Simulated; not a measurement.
# BH₄O (doublet): correlated methods under varied settings at distance O1–H3 along a hydrogen transfer = 1.491 Å

What do other methods and options give for BH₄O (doublet) at this geometry, and how long do they take?

Method: the settings change from run to run; program: unnamed code, Gaussian basis.

6 further runs of the same task are left out: 1 for a mislabelled method, 4 that didn't finish, 1 set aside as unsound or not needed.

## 1. The system

The geometry derives from fragments relaxed apart (PBE0/def2-TZVP) and kept rigid, so it is no stationary point. A hydrogen atom is moved between rigid fragments.

6 atoms, charge 0, spin multiplicity 2.

Atoms are counted from 1 here; the program's logs count them from 0.

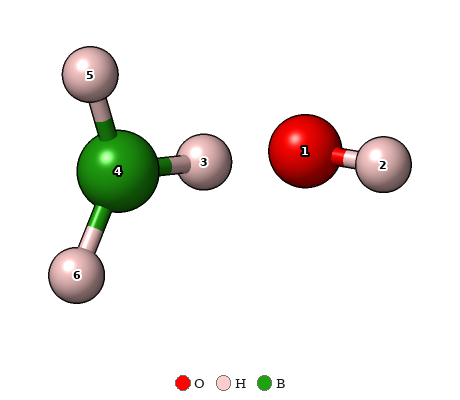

The geometry (oxygen red, hydrogen pink, boron green); atoms are numbered from 1 in the order of the file.

## 2. CASCI(3,2)/STO-3G

The input, in.yaml:

```yaml
crystal:
  periodic: [false, false, false]
  atoms:
    - {symbol: O, position_ang: [-1.217129, -0.030281, 0.000000]}
    - {symbol: H, position_ang: [-1.466438, 0.896295, 0.000000]}
    - {symbol: H, position_ang: [0.273871, -0.030281, 0.000000]}
    - {symbol: B, position_ang: [1.531871, -0.030281, 0.000000]}
    - {symbol: H, position_ang: [2.040945, -0.030281, 1.077008]}
    - {symbol: H, position_ang: [2.040944, -0.030281, -1.077009]}
basis:
  gaussian: {orbitals: STO-3G, point_charges: [{charge: -1.00, position_ang: [5.904, 0.682, 0.212]}]}
magnetization: {spin_polarized: false, initial_magnetization: 1}
correlation: {active_space: {window: {electrons: 3, orbitals: 2}, fixed_orbitals: true, states: [{multiplicity: 2, weights: [0.5, 1]}]}}
output: {forces: true}
```

Command:

```sh
$ dft run in.yaml --threads 1 --pin off --events-out ev --progress --plain --max-ram 2393MiB
```

Log:

```text
Functional definition: HF
  name "HF"
  cite "Fock, Z. Phys. 61, 126 (1930) doi:10.1007/BF01340294"
  parent pbe
  exchange = exact_x
  correlation = 0
218 factors; integrals over basis functions are off by at most 5.1e-8 eV
mean field evaluation 1: about -2725.8164 eV, gradient 2.5e1 eV
mean field evaluation 2: about -2725.8728 eV, gradient 2.6e1 eV
mean field evaluation 4: about -2731.7549 eV, gradient 4.1e0 eV
mean field evaluation 8: about -2731.9695 eV, gradient 1.6e-1 eV
mean field evaluation 16: about -2731.7384 eV, gradient 1.5e0 eV
mean field -2731.96981809 eV, -100.3980390193 hartree, gradient 1.4e-6 eV, S^2 0.750000; 5 other end points of the search recorded, 0 dependent functions left out
reference -2731.96981809 eV, -100.3980390193 hartree; 9, 8 occupied and 5, 6 virtual orbitals, 218 factors
state -2731.96981809 eV, -100.3980390193 hartree
state -2720.26813668 eV, -99.9680101592 hartree
the calculation of the forces begins
Total energy: -2724.16869715 eV, -100.1113531125 hartree
Atom 0 at    -1.217129    -0.030281     0.000000 Å, force     6.525249    -0.719715     0.845190 eV/Å
Atom 1 at    -1.466438     0.896295     0.000000 Å, force    -3.219445     2.249687     0.027096 eV/Å
Atom 2 at     0.273871    -0.030281     0.000000 Å, force    -5.410785    -1.362902    -1.903265 eV/Å
Atom 3 at     1.531871    -0.030281     0.000000 Å, force     3.311462    -0.193662     0.443063 eV/Å
Atom 4 at     2.040945    -0.030281     1.077008 Å, force    -0.431861     0.023202    -1.365941 eV/Å
Atom 5 at     2.040944    -0.030281    -1.077009 Å, force    -0.751866    -0.006814     1.940683 eV/Å
Dipole moment:     0.332266     0.185206    -0.015027 e Å
```

Run time: 0.15 s. Hardware: 1 thread of Arm Neoverse V2, shared host.

From the report: 2 determinants; active occupations (of the averaged states) 1.67, 1.33.

## 3. HF/STO-3G

in.yaml, as its differences from that of step 2:

```diff
@@ -10,5 +10,5 @@
 basis:
-  gaussian: {orbitals: STO-3G, point_charges: [{charge: -1.00, position_ang: [5.904, 0.682, 0.212]}]}
+  gaussian: {orbitals: STO-3G}
 magnetization: {spin_polarized: false, initial_magnetization: 1}
-correlation: {active_space: {window: {electrons: 3, orbitals: 2}, fixed_orbitals: true, states: [{multiplicity: 2, weights: [0.5, 1]}]}}
-output: {forces: true}
+hamiltonian: {xc: hf}
+output: {orbitals: {seedname: orbitals}}
```

Launched as before.

Log:

```text
Functional definition: HF
  name "HF"
  cite "Fock, Z. Phys. 61, 126 (1930) doi:10.1007/BF01340294"
  parent pbe
  exchange = exact_x
  correlation = 0
181 factors; integrals over basis functions are off by at most 3.5e-5 eV
mean field evaluation 1: about -2726.2488 eV, gradient 2.5e1 eV
mean field evaluation 2: about -2726.3040 eV, gradient 2.5e1 eV
mean field evaluation 4: about -2731.8277 eV, gradient 3.8e0 eV
mean field evaluation 8: about -2732.0044 eV, gradient 1.5e-3 eV
mean field evaluation 16: about -2731.8524 eV, gradient 3.3e-1 eV
mean field evaluation 32: about -2731.7071 eV, gradient 2.7e-1 eV
mean field -2732.00437049 eV, -100.3993087964 hartree, gradient 1.0e-5 eV, S^2 0.750000; 2 other end points of the search recorded, 0 dependent functions left out
reference -2732.00437049 eV, -100.3993087964 hartree; 9, 8 occupied and 5, 6 virtual orbitals, 181 factors
Total energy: -2732.00437049 eV, -100.3993087964 hartree
```

It took 0.09 s on 1 thread of Arm Neoverse V2, shared host.

## 4. CCSD on UHF/cc-pVDZ

in.yaml, as its differences from that of step 3:

```diff
@@ -10,5 +10,5 @@
 basis:
-  gaussian: {orbitals: STO-3G}
-magnetization: {spin_polarized: false, initial_magnetization: 1}
-hamiltonian: {xc: hf}
-output: {orbitals: {seedname: orbitals}}
+  gaussian: {orbitals: cc-pVDZ}
+magnetization: {spin_polarized: true, initial_magnetization: 1}
+correlation: {method: ccsd, electrons: outside_noble_gas, diis_vectors: 12}
+scf: {lower_state_search: light}
```

Launched as before.

Log (excerpt; [...] marks lines left out):

```text
Functional definition: HF
  name "HF"
  cite "Fock, Z. Phys. 61, 126 (1930) doi:10.1007/BF01340294"
  parent pbe
[...]
431 factors; integrals over basis functions are off by at most 1.5e-3 eV
[...]
mean field -2768.93147544 eV, -101.7563548731 hartree, gradient 6.5e-6 eV, S^2 0.765183; 4 other end points of the search recorded, 0 dependent functions left out
determinant -2768.93147544 eV, -101.7563548731 hartree, with singles and doubles -2776.93971379 eV, -102.0506522044 hartree
determinant -2768.22945719 eV, -101.7305561783 hartree, with singles and doubles -2776.04739447 eV, -102.0178600743 hartree
2 core orbitals not correlated: weight in the atoms' cores, before any rotation towards them, 1.000 or more for the frozen orbitals, at most 0.000 for the correlated occupied ones
reference -2768.93147544 eV, -101.7563548731 hartree; 7, 6 occupied and 39, 40 virtual orbitals, 431 factors
second order -6.94700687 eV of doubles, -0.00000000 eV of singles
cycle   1  -8.00837645 eV  change   -1.4e-4 eV  update   1.3e-3
[...]
cycle   9  -8.00942106 eV  change    3.5e-6 eV  update   4.6e-6
Total energy: -2776.94089650 eV, -102.0506956682 hartree
```

Run time: 2.2 s. Hardware: 1 thread of Arm Neoverse V2, shared host.

From the report: ⟨S²⟩ of the determinant 0.765 (pure doublet: 0.75); correlation -8.0094 eV; T1 0.020; largest double amplitude 0.04.

## 5. NEVPT2(7,7)/6-31G

in.yaml, as its differences from that of step 4:

```diff
@@ -10,5 +10,4 @@
 basis:
-  gaussian: {orbitals: cc-pVDZ}
-magnetization: {spin_polarized: true, initial_magnetization: 1}
-correlation: {method: ccsd, electrons: outside_noble_gas, diis_vectors: 12}
-scf: {lower_state_search: light}
+  gaussian: {orbitals: 6-31G, fitting: {mean_field: def2-universal-jkfit}}
+magnetization: {spin_polarized: false, initial_magnetization: 1}
+correlation: {method: sc_nevpt2, electrons: all, active_space: {window: {electrons: 7, orbitals: 7}}}
```

Same command.

Log (excerpt; [...] marks lines left out):

```text
Functional definition: HF
  name "HF"
  cite "Fock, Z. Phys. 61, 126 (1930) doi:10.1007/BF01340294"
  parent pbe
[...]
224 factors; integrals over basis functions are off by at most 4.8e-2 eV
[...]
mean field -2767.60107925 eV, -101.7074637151 hartree, gradient 1.8e-6 eV, S^2 0.750000; 7 other end points of the search recorded, 0 dependent functions left out
reference -2767.60107925 eV, -101.7074637151 hartree; 9, 8 occupied and 17, 18 virtual orbitals, 224 factors
state -2769.62428715 eV, -101.7818152339 hartree
state -2769.62428715 eV, -101.7818152339 hartree; corrected -2771.95713853 eV, -101.8675459409 hartree
state -2769.20757512 eV, -101.7665013495 hartree
state -2769.20757512 eV, -101.7665013495 hartree; corrected -2772.17648596 eV, -101.8756068105 hartree
state -2769.20757512 eV, -101.7665013495 hartree; corrected -2772.17648596 eV, -101.8756068105 hartree
state -2769.56320713 eV, -101.7795705848 hartree
state -2769.56320713 eV, -101.7795705848 hartree; corrected -2772.08126804 eV, -101.8721076162 hartree
state -2769.20757512 eV, -101.7665013495 hartree; corrected -2772.17648596 eV, -101.8756068105 hartree
WARN: the results are in doubt because another end's mean lies 0.417 eV lower, and its corrected mean 0.219 eV higher
Total energy: -2772.17648596 eV, -101.8756068105 hartree
In doubt: another end's mean lies 0.417 eV lower, and its corrected mean 0.219 eV higher
```

It took 13 s on 1 thread of Arm Neoverse V2, shared host.

From the report: 1,225 determinants; active occupations 1.98, 1.98, 1.97, 1.00, 0.03, 0.02, 0.02. Mind the lines of doubt at the end of the log.

## 6. The runs in one table

Where basis and cores are those of an earlier UCCSDT(Q)/cc-pVDZ run (-2777.1055 eV), and the state is the same kind, the miss against it is given. † marks a result that the program doubts.

```csv
level,correlated,functions,energy (eV),from UCCSDT(Q) (meV),time
"CASCI(3,2)/STO-3G (mean of several states, beside a point charge)",,14,-2724.1687,,0.15 s
HF/STO-3G,,14,-2732.0044,,0.09 s
CCSD on UHF/cc-pVDZ,outside noble gas,48,-2776.9409,164.6,2.2 s
"NEVPT2(7,7)/6-31G †",all,26,-2772.1765,,13 s
```

## 7. Results

```
quantity                      value
    runs                          4
quickest          HF/STO-3G, 0.09 s
 slowest  NEVPT2(7,7)/6-31G †, 13 s
```

What this shows: Total energies in different bases, with other cores or another treatment of relativity can't be set against each other. NEVPT2(7,7)/6-31G † took 139 times as long as HF/STO-3G; the jobs differ in more than the method.
